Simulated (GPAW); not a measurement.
## Near-edge structure at the Mo L₃ edge of Mo on a W site in AlWO4

Aim: near-edge spectra at the defect, next to it and farther off in Mo on a W site in AlWO4.

Method: X-ray absorption from dipole matrix elements to empty bands, plane-wave PAW LDA, without spin-orbit coupling, in GPAW 26.7.0.

### Step 1. Starting point

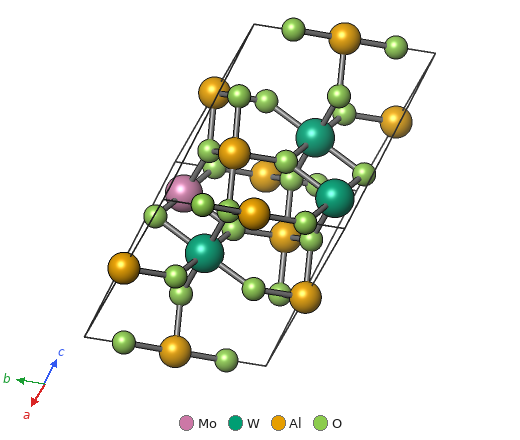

The starting structure, seen from a free direction (molybdenum pink, tungsten teal, aluminium orange, oxygen green). Some periodic images of atoms are drawn too.

The cell holds 24 atoms: 1 Mo, 3 W, 4 Al and 16 O. Cell: a = 6.343 Å, b = 6.643 Å, c = 7.277 Å, α = 117.2°, β = 115.8°, γ = 90.0°. It derives from AlWO4. Mo on a W site, neutral, in a 24-site supercell of AlWO4.

Structure file:

```xyz
24
Lattice="6.3435 0.0000 0.0000 0.0000 -6.6435 0.0000 -3.1717 3.3217 -5.6443" Properties=species:S:1:pos:R:3 pbc="T T T"
Mo    3.2134   -3.3534   -4.1961
W     0.0000    0.0000   -1.4111
W     0.0000    0.0000   -4.2332
W     3.1880   -3.3284   -1.3873
Al    3.1717    0.0000    0.0000
Al    3.1717    0.0000   -2.8222
Al    0.0000   -3.3217    0.0000
Al    0.0000   -3.3217   -2.8222
O     3.1717   -4.7520    0.0000
O     3.1845   -4.7645   -2.8144
O    -3.1544    1.8805   -5.6379
O     0.0000   -1.4303   -2.8222
O     3.1717   -1.8914    0.0000
O     3.1824   -1.9085   -2.7996
O     3.1328   -1.8986   -5.6395
O     0.0000    1.4303   -2.8222
O     1.2844   -3.2901   -4.2428
O     4.4296    0.0000   -1.4111
O    -1.9138    0.0000   -4.2332
O     1.2579   -3.3217   -1.4111
O    -1.2321   -3.3422   -4.2399
O     1.9138    0.0000   -1.4111
O     1.9138    0.0000   -4.2332
O     5.0856   -3.3217   -1.4111
```

### Step 2. Relaxation

The cell was built by hand, so its atoms are relaxed first: near-edge features follow bond lengths closely.

File relax.py:

```python
import numpy as np
from ase import Atoms
from ase.parallel import parprint, paropen
from gpaw import GPAW, PW, FermiDirac, Mixer, MixerDif, setup_paths
from ase.optimize import BFGS

atoms = Atoms('MoW3Al4O16',
    cell=[[6.34346862, 0, 0],
     [0, -6.64345056, 0],
     [-3.17173431, 3.32172528, -5.64432692]],
    scaled_positions=[[0.8782853, 0.8764863, 0.7434224],
     [0.125, 0.125, 0.25],
     [0.375, 0.375, 0.75],
     [0.6254477, 0.6238942, 0.2457787],
     [0.5, 0, 0],
     [0.75, 0.25, 0.5],
     [0, 0.5, 0],
     [0.25, 0.75, 0.5],
     [0.5, 0.7152926, 0],
     [0.7513205, 0.9664824, 0.4986264],
     [0.0021623, 0.2163619, 0.9988567],
     [0.25, 0.4652926, 0.5],
     [0.5, 0.2847074, 0],
     [0.7496853, 0.535277, 0.4960038],
     [0.9934356, 0.7853533, 0.9991489],
     [0.25, 0.0347074, 0.5],
     [0.5783247, 0.8710808, 0.7516847],
     [0.8232964, 0.125, 0.25],
     [0.0732963, 0.375, 0.75],
     [0.3232963, 0.625, 0.25],
     [0.181353, 0.8786658, 0.7511809],
     [0.4267036, 0.125, 0.25],
     [0.6767036, 0.375, 0.75],
     [0.9267036, 0.625, 0.25]],
    pbc=True)
atoms.calc = GPAW(legacy_gpaw=True, mode=PW(450, force_complex_dtype=True), xc='LDA', setups={},
    kpts={'size': (3, 3, 3), 'gamma': True}, occupations=FermiDirac(0.08),
    charge=0, mixer=Mixer(0.1, 5, 50), maxiter=150,
    convergence={'density': 0.0001, 'eigenstates': 1e-6}, txt='relax.txt')
steps = []
opt = BFGS(atoms, logfile='-')
opt.attach(lambda: steps.append([atoms.get_potential_energy(), float(np.linalg.norm(atoms.get_forces(), axis=1).max())]))
done = opt.run(fmax=0.06, steps=35)
out = dict(done=bool(done), steps=steps, frac=atoms.get_scaled_positions().tolist())
import json
with paropen('out.json', 'w') as f:
    json.dump(out, f)
```

Command:

```bash
$ OMP_NUM_THREADS=1 mpirun -n 4 gpaw python relax.py
```

Numbers of over 12 decimals in the logs are rounded to 6 here.

The log of the run:

```text
Input parameters:
  convergence: {density: 0.0001,
                eigenstates: 1e-06}
  kpts: {gamma: True,
         size: (3, 3, 3)}
  maxiter: 150
  mixer: {backend: pulay,
          beta: 0.1,
          method: separate,
          nmaxold: 5,
          weight: 50}
  mode: {ecut: 450.000000,
         force_complex_dtype: True,
         name: pw}
  occupations: {fixmagmom: False,
                name: fermi-dirac,
[...]
Forces in eV/Ang:
[...]
22 O    -0.02526    0.00066   -0.00079
 23 O     0.02738    0.00506   -0.01191
Step     Time          Energy          fmax
BFGS:    0 02:24:10     -209.558058        1.141319
BFGS:    1 02:24:48     -209.710577        0.823461
BFGS:    2 02:25:31     -209.779387        0.680085
BFGS:    3 02:26:10     -209.810178        0.715879
[...]
BFGS:   17 02:34:23     -210.303945        0.068445
BFGS:   18 02:34:39     -210.304335        0.046576
[key lines of the parts left out:]
Converged after 4 iterations.
Dipole moment: (-1.026510, -0.148586, 0.743530) |e|*Ang
Free energy:   -210.304335
Fermi level: 7.97461
```

Elapsed: 12 min, on 4 MPI ranks of AMD EPYC 7R43, shared host; peak memory 0.42 GiB; 48 min of CPU time.

In 18 steps the energy fell by 800 meV (energies extrapolated to zero smearing) and the largest force to 0.047 eV/Å. Atom 4 (W; the text counts from 1, the script from 0) is among those that moved most, by 0.13 Å.

### Step 3. The field without a hole

A plain self-consistent run shows whether there is a gap, which decides the set-up of the core-hole run.

File scf.py:

```python
import numpy as np
from ase import Atoms
from ase.parallel import parprint, paropen
from gpaw import GPAW, PW, FermiDirac, Mixer, MixerDif, setup_paths
from gpaw.test import gen
setup_paths.insert(0, '.')
gen('Mo', name='nch2p', xcname='LDA', corehole=(2, 1, 0), write_xml=True)
from gpaw.mpi import world
world.barrier()

atoms = Atoms('MoW3Al4O16',
    cell=[[6.34346862, 0, 0],
     [0, -6.64345056, 0],
     [-3.17173431, 3.32172528, -5.64432692]],
    scaled_positions=[[0.8671812, 0.8670354, 0.7334287],
     [0.1333823, 0.1333112, 0.2649905],
     [0.3669629, 0.3665486, 0.7315573],
     [0.6350826, 0.6347434, 0.2689911],
     [0.5002153, 0.0001746, 0.9992867],
     [0.750529, 0.2496166, 0.4987676],
     [0.000455, 0.500018, 0.9988497],
     [0.2500927, 0.75063, 0.4994837],
     [0.501013, 0.6984623, 0.0002068],
     [0.7486384, 0.9682618, 0.4958291],
     [0.0013214, 0.2005727, 0.00116],
     [0.2511137, 0.4717264, 0.4996073],
     [0.5009143, 0.3027883, 0.0002648],
     [0.7480939, 0.5280134, 0.4958423],
     [0.0015035, 0.8017812, 0.0012024],
     [0.2504203, 0.0294746, 0.499556],
     [0.5772933, 0.8758721, 0.750015],
     [0.825429, 0.1247405, 0.2489923],
     [0.0755614, 0.3747706, 0.7486464],
     [0.3256152, 0.6250764, 0.2489912],
     [0.1739722, 0.875241, 0.7497849],
     [0.4252615, 0.1249189, 0.2489817],
     [0.6753463, 0.374744, 0.7488202],
     [0.9245048, 0.6249612, 0.2489071]],
    pbc=True)
atoms.calc = calc = GPAW(legacy_gpaw=True, mode=PW(450, force_complex_dtype=True), xc='LDA', setups={0: 'nch2p'},
    kpts={'size': (3, 3, 3), 'gamma': True}, occupations=FermiDirac(0.05),
    charge=0, mixer=Mixer(0.1, 5, 50), maxiter=150,
    convergence={'density': 0.0001, 'eigenstates': 1e-6}, txt='scf.txt')
energy = atoms.get_potential_energy() + calc.get_reference_energy()
ef = calc.get_fermi_level()
out = dict(energy=energy, fermi=ef, forces=atoms.get_forces().tolist())
parprint(f'all-electron energy {energy:.4f} eV, Fermi level {ef:.4f} eV')
ev = np.array([[calc.get_eigenvalues(k, s) for k in range(len(calc.get_ibz_k_points()))] for s in range(calc.get_number_of_spins())])
out['homo'], out['lumo'], out['counts'] = ev[ev < ef].max(), ev[ev > ef].min(), sorted(set((ev < ef).sum((0, 2)).tolist()))
out['filled'] = (ev[:, 0] < ef).sum(1).tolist()
import json
with paropen('out.json', 'w') as f:
    json.dump(out, f)
```

Command:

```bash
$ OMP_NUM_THREADS=1 mpirun -n 4 gpaw python scf.py
```

The log of the run:

```text
Input parameters:
  convergence: {density: 0.0001,
                eigenstates: 1e-06}
  kpts: {gamma: True,
         size: (3, 3, 3)}
  maxiter: 150
  mixer: {backend: pulay,
          beta: 0.1,
          method: separate,
          nmaxold: 5,
          weight: 50}
  mode: {ecut: 450.000000,
         force_complex_dtype: True,
         name: pw}
  occupations: {fixmagmom: False,
                name: fermi-dirac,
                width: 0.05}
  setups: {0: nch2p}

Initialize ...

[... PAW data sets ...]

Reference energy: -1484328.346002  # eV

Spin-paired calculation

[... convergence settings ...]
Symmetries present (total): 1
  [... symmetry matrices ...]

27 k-points: 3 x 3 x 3 Monkhorst-Pack grid
14 k-points in the irreducible part of the Brillouin zone
       k-points in crystal coordinates                weights
   0:     0.00000000    0.00000000    0.00000000          1/27
   1:     0.00000000    0.00000000    0.33333333          2/27
   2:     0.00000000    0.33333333   -0.33333333          2/27
   3:     0.00000000    0.33333333    0.00000000          2/27
   4:     0.00000000    0.33333333    0.33333333          2/27
   5:     0.33333333   -0.33333333   -0.33333333          2/27
   6:     0.33333333   -0.33333333    0.00000000          2/27
   7:     0.33333333   -0.33333333    0.33333333          2/27
   8:     0.33333333    0.00000000   -0.33333333          2/27
   9:     0.33333333    0.00000000    0.00000000          2/27
          ...
  13:     0.33333333    0.33333333    0.33333333          2/27

Wave functions: Plane wave expansion
  Cutoff energy: 450.000 eV
  Number of coefficients (min, max): 5141, 5179
  Pulay-stress correction: 0.000000 eV/Ang^3 (de/decut=0.000000)
  Using FFTW library
  Wavefunction extrapolation:
    Improved wavefunction reuse through dual PAW basis

Occupation numbers: Fermi-Dirac:
  width: 0.0500  # eV

Eigensolver
   Davidson(niter=2)

Densities:
  Coarse grid: 32*35*36 grid
  Fine grid: 64*70*72 grid
  Total Charge: 0.000000

Density mixing:
  Method: separate
  Backend: pulay
  Linear mixing parameter: 0.1
  old densities: 5
  Width of damping distribution: 1.1
  Damping of long wavelength oscillations: 50

[... Hamiltonian set-up ...]
Number of atoms: 24
Number of atomic orbitals: 132
Number of bands in calculation: 103
Number of valence electrons: 164
Bands to converge: occupied

... initialized

Initializing position-dependent things.

Density initialized from atomic densities
Creating initial wave functions:
  103 bands from LCAO basis set

                 O       O
                  WO   O     O
               O       O  Al
                 O O    W    O
              O AlW Al O O
                       O
           AlO     O    Mo

Atomic positions and initial magnetic moments

Positions:
   0 Mo     3.174696   -3.323858   -4.139711    ( 0.0000,  0.0000,  0.0000)
   1 W      0.005627   -0.005421   -1.495693    ( 0.0000,  0.0000,  0.0000)
   2 W      0.007512   -0.005115   -4.129149    ( 0.0000,  0.0000,  0.0000)
   3 W      3.175458   -3.323372   -1.518274    ( 0.0000,  0.0000,  0.0000)
   4 Al     0.003628    3.318196   -5.640301    ( 0.0000,  0.0000,  0.0000)
   5 Al     3.178999   -0.001547   -2.815207    ( 0.0000,  0.0000,  0.0000)
   6 Al    -3.165200   -0.003941   -5.637834    ( 0.0000,  0.0000,  0.0000)
[...]
21 O      1.907929   -0.002844   -1.405334    ( 0.0000,  0.0000,  0.0000)
  22 O      1.908979   -0.002218   -4.226586    ( 0.0000,  0.0000,  0.0000)
  23 O      5.075100   -3.325098   -1.404913    ( 0.0000,  0.0000,  0.0000)

Unit cell:
           periodic     x           y           z      points  spacing
  1. axis:    yes    6.343469    0.000000    0.000000    32     0.1728
  2. axis:    yes    0.000000   -6.643451    0.000000    35     0.1636
  3. axis:    yes   -3.171734    3.321725   -5.644327    36     0.1568

  Lengths:   6.343469   6.643451   7.276825
  Angles:  117.160202 115.840531  90.000000

Effective grid spacing dv^(1/3) = 0.1807

iter:   1  -236.801308
iter:   2  -222.036959   -0.86  -0.87
iter:   3  -211.625473   -0.41  -0.99
iter:   4  -210.913132   -2.16  -1.35
iter:   5  -211.045478   -1.81  -1.37
iter:   6  -210.431466   -1.87  -1.59
iter:   7  -210.366641   -3.30  -2.08
iter:   8  -210.316361   -3.25  -2.20
iter:   9  -210.303087c  -3.28  -2.50
iter:  10  -210.302822c  -4.27  -3.03
iter:  11  -210.302442c  -4.86  -3.17
iter:  12  -210.302397c  -5.47  -3.20
iter:  13  -210.302422c  -6.00c -3.36
iter:  14  -210.302389c  -5.90  -3.50
iter:  15  -210.302387c  -6.68c -4.05c

Converged after 15 iterations.

Dipole moment: (-1.023193, -0.152730, 0.742908) |e|*Ang

Energy contributions relative to reference atoms: (reference = -1484328.346002)

Kinetic:        +82.468966
Potential:      -88.048173
External:        +0.000000
XC:            -203.256130
Entropy (-ST):   -0.000510
Local:           -1.466794
SIC:             +0.000000
--------------------------
Free energy:   -210.302642
Extrapolated:  -210.302387

Showing only first 2 kpts
 Kpt  Band  Eigenvalues  Occupancy
  0    80      6.95415    2.00000
  0    81      7.52374    1.99973
  0    82      8.26559    0.00534
  0    83      9.27261    0.00000

  1    80      7.19844    2.00000
  1    81      7.52376    1.99973
  1    82      8.32517    0.00163
  1    83      9.04878    0.00000

Fermi level: 7.96948

Gap: 0.660 eV
Transition (v -> c):
  (s=0, k=4, n=81, [0.00, 0.33, 0.33]) -> (s=0, k=0, n=82, [0.00, 0.00, 0.00])
Direct/indirect transitions are different
Direct gap: 0.742 eV
Transition at: (s=0, k=0, n=81, [0.00, 0.00, 0.00])

Forces in eV/Ang:
  0 Mo    0.00791   -0.00087   -0.02273
  1 W     0.00066    0.01131   -0.05642
  2 W    -0.01219    0.00824    0.04042
  3 W     0.00562   -0.00419    0.06491
  4 Al    0.00755    0.00284   -0.02406
  5 Al   -0.01145    0.00513   -0.02833
  6 Al   -0.00876    0.00255   -0.01649
[...]
21 O    -0.00693    0.00373    0.00001
 22 O    -0.02323   -0.00067    0.00083
 23 O     0.02004    0.00189   -0.01185
Scalar-relativistic atomic LDA calculation for Mo (Molybdenum, Z=42)
Core hole in 2p state (2p occupation: 6.0)
750 radial gridpoints.
|------------------------------------------------|
|------------------------------------------------|
[... the atom generator's iteration count ...]

Energy contributions:
-------------------------
Kinetic:    +4165.433536
XC:          -119.190488
Potential:  -8089.396636
-------------------------
Total:      -4043.153588

state      eigenvalue         ekin         rmax
-----------------------------------------------
1s^2.0 :  -726.903549   921.819729        0.023
2s^2.0 :  -102.713558   186.491318        0.130
2p^6.0 :   -91.946581   179.776363        0.104
3s^2.0 :   -17.462235    49.159395        0.384
3p^6.0 :   -13.925054    45.538697        0.377
3d^10.0:    -8.133190    40.156221        0.322
4s^2.0 :    -2.366080    11.169755        0.987
4p^6.0 :    -1.418343     8.974676        1.069
4d^5.0 :    -0.144545     3.941302        1.389
5s^1.0 :    -0.158732     1.146001        2.925
5p^0.0 :    -0.042684     0.511028        4.040
-----------------------------------------------
(units: Bohr and Hartree)

Generating PAW setup
Kinetic energy of the core from tauc = 4148.175022423026
Cutoffs:
rc(s)=2.340
rc(p)=2.450
rc(d)=2.450
rc(vbar)=2.340
rc(comp)=2.270
rc(nct)=2.450

Kinetic energy of the core states: 4068.393457
Charge: 0.0
Core electrons: 28.0
Valence electrons: 14.0
Pseudo-core charge: 0.000408
Shape function alpha=1.941
Pseudo-electron charge 7.312429
state    eigenvalue         norm
--------------------------------
4s(2) :    -2.366080     0.495578
5s(1) :    -0.158732     0.977403
4p(6) :    -1.418343     0.336432
5p(0) :    -0.042684     0.983393
4d(5) :    -0.144545     0.664974
*d    :     0.855455
--------------------------------

Diagonalizing with gridspacing h=0.050

state   all-electron     PAW
-------------------------------
4s:      -2.366080    -2.366752
4p:      -1.418343    -1.419647
4d:      -0.144545    -0.146057
*f:                    0.066505
-------------------------------
all-electron energy -1484538.6484 eV, Fermi level 7.9695 eV
```

Run time: 78 s. Hardware: 4 MPI ranks; peak memory 0.39 GiB; 5.2 min of CPU time.

The mesh shows a gap of 0.66 eV. The excited electron is kept all the same, which keeps the cell neutral.

### Step 4. Cell without a hole, the energy reference

The photon energy needs a difference of total energies, so the cell and mesh of the coming hole run are first run without a hole.

scf.py, as its differences from that of step 3:

```diff
@@ -40,3 +40,3 @@
 atoms.calc = calc = GPAW(legacy_gpaw=True, mode=PW(450, force_complex_dtype=True), xc='LDA', setups={0: 'nch2p'},
-    kpts={'size': (3, 3, 3), 'gamma': True}, occupations=FermiDirac(0.05),
+    kpts={'size': (2, 2, 2), 'gamma': True}, occupations=FermiDirac(0.02),
     charge=0, mixer=Mixer(0.1, 5, 50), maxiter=150,
```

The log of the run:

```text
Input parameters:
  convergence: {density: 0.0001,
                eigenstates: 1e-06}
  kpts: {gamma: True,
         size: (2, 2, 2)}
  maxiter: 150
  mixer: {backend: pulay,
          beta: 0.1,
          method: separate,
          nmaxold: 5,
          weight: 50}
  mode: {ecut: 450.000000,
         force_complex_dtype: True,
         name: pw}
  occupations: {fixmagmom: False,
                name: fermi-dirac,
[...]
5s(1) :    -0.158732     0.977403
4p(6) :    -1.418343     0.336432
5p(0) :    -0.042684     0.983393
4d(5) :    -0.144545     0.664974
*d    :     0.855455
--------------------------------

Diagonalizing with gridspacing h=0.050

state   all-electron     PAW
-------------------------------
4s:      -2.366080    -2.366752
4p:      -1.418343    -1.419647
4d:      -0.144545    -0.146057
*f:                    0.066505
-------------------------------
all-electron energy -1484538.4926 eV, Fermi level 7.9465 eV
[key lines of the parts left out:]
Converged after 15 iterations.
Dipole moment: (-1.020805, -0.154238, 0.742885) |e|*Ang
Free energy:   -210.146584
Fermi level: 7.94653
```

The job ended after 52 s (4 MPI ranks; peak memory 0.37 GiB).

Reference energy: -1484538.493 eV with the cores included.

[end of part 1 of 3]

[Banner, clock and machine lines of the logs are left out without a mark of their own.]

[Logs are printed without paths, hosts, clocks, repeated set-up lines and the standing remarks that a program may print on its own settings, such as how far it seeks lower states.]

[Hosts, paths, dates, database ids (printed as entryN), source tags and the programs' standing remarks are cut or masked in the printed files.]

[Lists of maxima count a maximum above −3 eV only where it reaches 4 % of the highest in the window and stands out from its surroundings by 2 % of it (1.5 % where it reaches 55 %); shoulders and weaker maxima are passed over, and of the rest the first, up to two pre-edge ones and the few strongest are named.]
